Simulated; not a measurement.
# CHNa (triplet): wave-function methods side by side at scale of all distances = 0.893, cc-pVDZ

Aim: climb from Hartree-Fock through coupled cluster and multireference methods for CHNa (triplet) at one geometry and basis, and see what each rung misses.

The runs use an electronic-structure code, Gaussian basis; cc-pVDZ, core rule «outside noble gas», up to 6 orbitals frozen.

To be run: UHF; CCSD(T) on ROHF; CCSD(T) on UHF; BCCD(T) on ROHF; CISD as a restricted active space (open shells left free, so some higher excitations enter); CCSDT(Q) on ROHF; CCSDT(Q) on UHF; CASSCF and MRCISD+Q, 4 electrons in 4 orbitals; CASSCF and NEVPT2, 4 electrons in 4 orbitals; Full CI.

29 further runs of the same task are left out: 16 for a known fault of the program, 10 that didn't finish, 3 set aside as unsound or not needed. Runs told in other sessions of the task aren't counted.

## (1) The system

The geometry derives from a PBE0/def2-TZVP stationary point (not a proven minimum). All distances are scaled together.

3 atoms, charge 0, spin multiplicity 3.

Atoms are counted from 1 here; the program's logs count them from 0.

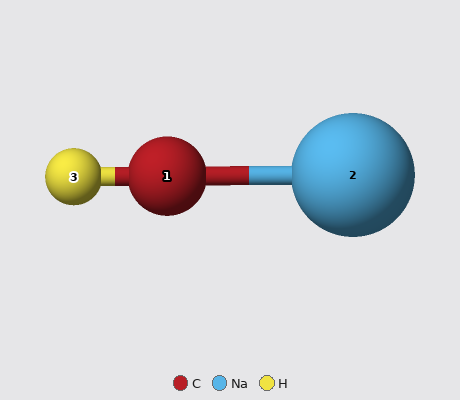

The geometry (carbon red, sodium blue, hydrogen yellow); atoms are numbered from 1 in the order of the file.

In the tables R marks a restricted open-shell determinant and U an unrestricted one; 'pair' is the active space of 4 electrons in 4 orbitals; energies count from the table's Hartree-Fock row.

## (2) UHF

Input file in.yaml:

```yaml
crystal:
  periodic: [false, false, false]
  atoms:
    - {symbol: C, position_ang: [0.000000, 0.000000, 0.323924]}
    - {symbol: Na, position_ang: [0.000000, 0.000000, -1.631942]}
    - {symbol: H, position_ang: [0.000000, 0.000000, 1.308018]}
basis:
  gaussian: {orbitals: cc-pVDZ}
magnetization: {spin_polarized: true, initial_magnetization: 2}
hamiltonian: {xc: hf}
output: {orbitals: {seedname: orbitals}}
```

Launch:

```console
$ dft run in.yaml --threads 1 --pin off --events-out ev --progress --plain --max-ram 2393MiB
```

Log:

```text
Functional definition: HF
  name "HF"
  cite "Fock, Z. Phys. 61, 126 (1930) doi:10.1007/BF01340294"
  parent pbe
  exchange = exact_x
  correlation = 0
344 factors; integrals over basis functions are off by at most 3.8e-4 eV
mean field evaluation 1: about -5445.6102 eV, gradient 1.3e1 eV
mean field evaluation 2: about -5445.6297 eV, gradient 1.3e1 eV
mean field evaluation 4: about -5446.7111 eV, gradient 9.6e-1 eV
mean field evaluation 8: about -5446.7229 eV, gradient 2.2e-3 eV
mean field -5446.72290452 eV, -200.1633748199 hartree, gradient 1.6e-5 eV, S^2 2.018173; 0 other end points of the search recorded, 0 dependent functions left out
reference -5446.72290452 eV, -200.1633748199 hartree; 10, 8 occupied and 27, 29 virtual orbitals, 344 factors
Total energy: -5446.72290452 eV, -200.1633748199 hartree
```

Run time: 0.21 s. Hardware: 1 thread of Arm Neoverse V2, shared host.

From the report: ⟨S²⟩ of the determinant 2.018 (pure triplet: 2.00).

## (3) CCSD(T) on ROHF

Edit in.yaml of step 2 so:

```diff
@@ -8,4 +8,4 @@
   gaussian: {orbitals: cc-pVDZ}
-magnetization: {spin_polarized: true, initial_magnetization: 2}
-hamiltonian: {xc: hf}
-output: {orbitals: {seedname: orbitals}}
+magnetization: {spin_polarized: false, initial_magnetization: 2}
+correlation: {method: ccsd_t, electrons: outside_noble_gas}
+output: {forces: true}
```

Same command.

Log, shortened:

```text
Functional definition: HF
  name "HF"
  cite "Fock, Z. Phys. 61, 126 (1930) doi:10.1007/BF01340294"
  parent pbe
[...]
344 factors; integrals over basis functions are off by at most 3.8e-4 eV
[...]
mean field -5446.57616829 eV, -200.1579823629 hartree, gradient 6.7e-6 eV, S^2 2.000000; 1 other end points of the search recorded, 0 dependent functions left out
determinant -5446.57616829 eV, -200.1579823629 hartree, with singles and doubles -5449.87782921 eV, -200.2793161635 hartree
determinant -5444.18321725 eV, -200.0700430340 hartree, with singles and doubles -5447.09787075 eV, -200.1771545747 hartree
6 core orbitals not correlated: weight in the atoms' cores, before any rotation towards them, 0.999 or more for the frozen orbitals, at most 0.000 for the correlated occupied ones
reference -5446.57616829 eV, -200.1579823629 hartree; 4, 2 occupied and 27, 29 virtual orbitals, 344 factors
second order -2.70920909 eV of doubles, -0.08627929 eV of singles
cycle   1  -3.30585185 eV  change   -8.1e-2 eV  update   1.9e-2
[...]
cycle  13  -3.31664968 eV  change   -4.9e-7 eV  update   9.4e-7
perturbative correction -0.06617601 eV, -0.0024319235 hartree
[...]
Total energy: -5449.95899399 eV, -200.2822989141 hartree
Atom 0 at     0.000000     0.000000     0.323924 Å, force    -0.000000    -0.000000    -3.180394 eV/Å
Atom 1 at     0.000000     0.000000    -1.631942 Å, force     0.000000    -0.000000    -3.185822 eV/Å
Atom 2 at     0.000000     0.000000     1.308018 Å, force     0.000000     0.000000     6.366216 eV/Å
Dipole moment:     0.000000     0.000000    -1.224262 e Å
```

Wall time 1.3 s (1 thread of Arm Neoverse V2, shared host).

From the report: correlation -3.3828 eV; T1 0.026; largest double amplitude 0.03.

## (4) CCSD(T) on UHF

Edit in.yaml of step 3 so:

```diff
@@ -8,3 +8,3 @@
   gaussian: {orbitals: cc-pVDZ}
-magnetization: {spin_polarized: false, initial_magnetization: 2}
+magnetization: {spin_polarized: true, initial_magnetization: 2}
 correlation: {method: ccsd_t, electrons: outside_noble_gas}
```

The command is unchanged.

Log, shortened:

```text
Functional definition: HF
  name "HF"
  cite "Fock, Z. Phys. 61, 126 (1930) doi:10.1007/BF01340294"
  parent pbe
[...]
344 factors; integrals over basis functions are off by at most 3.8e-4 eV
[...]
mean field -5446.72290452 eV, -200.1633748199 hartree, gradient 2.6e-6 eV, S^2 2.018173; 2 other end points of the search recorded, 0 dependent functions left out
determinant -5446.72290452 eV, -200.1633748199 hartree, with singles and doubles -5449.87859277 eV, -200.2793442240 hartree
determinant -5444.28361120 eV, -200.0737324438 hartree, with singles and doubles -5447.10077715 eV, -200.1772613827 hartree
determinant -5443.26316322 eV, -200.0362316720 hartree, with singles and doubles -5446.29436208 eV, -200.1476261756 hartree
6 core orbitals not correlated: weight in the atoms' cores, before any rotation towards them, 0.999 or more for the frozen orbitals, at most 0.000 for the correlated occupied ones
reference -5446.72290452 eV, -200.1633748199 hartree; 4, 2 occupied and 27, 29 virtual orbitals, 344 factors
second order -2.65640684 eV of doubles, -0.00000000 eV of singles
cycle   1  -3.16058670 eV  change   -7.7e-2 eV  update   2.0e-2
[...]
cycle  13  -3.17318047 eV  change   -6.5e-7 eV  update   1.0e-6
perturbative correction -0.06381401 eV, -0.0023451218 hartree
[...]
Total energy: -5449.95989901 eV, -200.2823321732 hartree
Atom 0 at     0.000000     0.000000     0.323924 Å, force    -0.000000    -0.000000    -3.179988 eV/Å
Atom 1 at     0.000000     0.000000    -1.631942 Å, force     0.000000    -0.000000    -3.185472 eV/Å
Atom 2 at     0.000000     0.000000     1.308018 Å, force    -0.000000    -0.000000     6.365460 eV/Å
Dipole moment:     0.000000     0.000000    -1.224424 e Å
```

Wall time 1.2 s (1 thread of Arm Neoverse V2, shared host).

From the report: ⟨S²⟩ of the determinant 2.018 (pure triplet: 2.00); correlation -3.2370 eV; T1 0.016; largest double amplitude 0.03.

## (5) BCCD(T) on ROHF

Edit in.yaml of step 4 so:

```diff
@@ -8,4 +8,3 @@
   gaussian: {orbitals: cc-pVDZ}
-magnetization: {spin_polarized: true, initial_magnetization: 2}
-correlation: {method: ccsd_t, electrons: outside_noble_gas}
-output: {forces: true}
+magnetization: {spin_polarized: false, initial_magnetization: 2}
+correlation: {method: bccd_t, electrons: outside_noble_gas}
```

The command is unchanged.

Log, shortened:

```text
Functional definition: HF
  name "HF"
  cite "Fock, Z. Phys. 61, 126 (1930) doi:10.1007/BF01340294"
  parent pbe
[...]
344 factors; integrals over basis functions are off by at most 3.8e-4 eV
[...]
mean field -5446.57616829 eV, -200.1579823629 hartree, gradient 6.7e-6 eV, S^2 2.000000; 1 other end points of the search recorded, 0 dependent functions left out
determinant -5446.57616829 eV, -200.1579823629 hartree, with singles and doubles -5449.87782921 eV, -200.2793161635 hartree
determinant -5444.18321725 eV, -200.0700430340 hartree, with singles and doubles -5447.09787075 eV, -200.1771545747 hartree
6 core orbitals not correlated: weight in the atoms' cores, before any rotation towards them, 0.999 or more for the frozen orbitals, at most 0.000 for the correlated occupied ones
reference -5446.57616829 eV, -200.1579823629 hartree; 4, 2 occupied and 27, 29 virtual orbitals, 344 factors
second order -2.70920909 eV of doubles, -0.08627929 eV of singles
cycle   1  -3.30696662 eV  change   -8.3e-2 eV  update   1.9e-2
[...]
cycle  11  -3.31444870 eV  change   -1.6e-6 eV  update   4.6e-6
perturbative correction -0.06809202 eV, -0.0025023355 hartree
Total energy: -5449.95870902 eV, -200.2822884417 hartree
```

It took 0.75 s on 1 thread of Arm Neoverse V2, shared host.

From the report: correlation -3.3825 eV; largest double amplitude 0.03.

## (6) CISD as a restricted active space (open shells left free, so some higher excitations enter)

Edit in.yaml of step 5 so:

```diff
@@ -9,2 +9,2 @@
 magnetization: {spin_polarized: false, initial_magnetization: 2}
-correlation: {method: bccd_t, electrons: outside_noble_gas}
+correlation: {active_space: {ras: {orbitals: [2, 2, 27], electrons: 6, max_holes: 2, max_particles: 2}, fixed_orbitals: true}}
```

Launched as before.

Log:

```text
Functional definition: HF
  name "HF"
  cite "Fock, Z. Phys. 61, 126 (1930) doi:10.1007/BF01340294"
  parent pbe
  exchange = exact_x
  correlation = 0
344 factors; integrals over basis functions are off by at most 3.8e-4 eV
mean field evaluation 1: about -5445.8034 eV, gradient 1.5e1 eV
mean field evaluation 2: about -5445.8237 eV, gradient 1.5e1 eV
mean field evaluation 4: about -5446.3897 eV, gradient 6.6e0 eV
mean field evaluation 8: about -5446.5609 eV, gradient 6.2e-1 eV
mean field -5446.57616829 eV, -200.1579823629 hartree, gradient 6.7e-6 eV, S^2 2.000000; 0 other end points of the search recorded, 0 dependent functions left out
reference -5446.57616829 eV, -200.1579823629 hartree; 10, 8 occupied and 27, 29 virtual orbitals, 344 factors
state -5449.80582276 eV, -200.2766699753 hartree
Total energy: -5449.80582276 eV, -200.2766699753 hartree
```

Wall time 0.81 s (1 thread of Arm Neoverse V2, shared host).

From the report: 7,600 determinants.

## (7) CCSDT(Q) on ROHF

Edit in.yaml of step 6 so:

```diff
@@ -9,2 +9,2 @@
 magnetization: {spin_polarized: false, initial_magnetization: 2}
-correlation: {active_space: {ras: {orbitals: [2, 2, 27], electrons: 6, max_holes: 2, max_particles: 2}, fixed_orbitals: true}}
+correlation: {method: ccsdt_q, electrons: outside_noble_gas}
```

Launched as before.

Log, shortened:

```text
Functional definition: HF
  name "HF"
  cite "Fock, Z. Phys. 61, 126 (1930) doi:10.1007/BF01340294"
  parent pbe
[...]
659 factors; integrals over basis functions are off by at most 1.7e-7 eV
[...]
mean field -5446.57629249 eV, -200.1579869272 hartree, gradient 6.1e-6 eV, S^2 2.000000; 1 other end points of the search recorded, 0 dependent functions left out
determinant -5446.57629249 eV, -200.1579869272 hartree, with singles and doubles -5449.87795754 eV, -200.2793208796 hartree
determinant -5444.18331872 eV, -200.0700467629 hartree, with singles and doubles -5447.09797954 eV, -200.1771585725 hartree
6 core orbitals not correlated: weight in the atoms' cores, before any rotation towards them, 0.999 or more for the frozen orbitals, at most 0.000 for the correlated occupied ones
reference -5446.57629249 eV, -200.1579869272 hartree; 4, 2 occupied and 27, 29 virtual orbitals, 659 factors
second order -2.70921625 eV of doubles, -0.08627834 eV of singles
cycle   1  -3.18855470 eV  change   -3.9e-1 eV  update   5.0e-2
[...]
cycle  19  -3.39745452 eV  change    2.6e-7 eV  update   2.8e-7
perturbative correction -0.00418632 eV, -0.0001538444 hartree
Total energy: -5449.97793334 eV, -200.2829949224 hartree
```

It took 3.9 s on 1 thread of Arm Neoverse V2, shared host.

From the report: correlation -3.4016 eV; T1 0.027; largest double amplitude 0.03.

(Continued in part 2 of 2.)
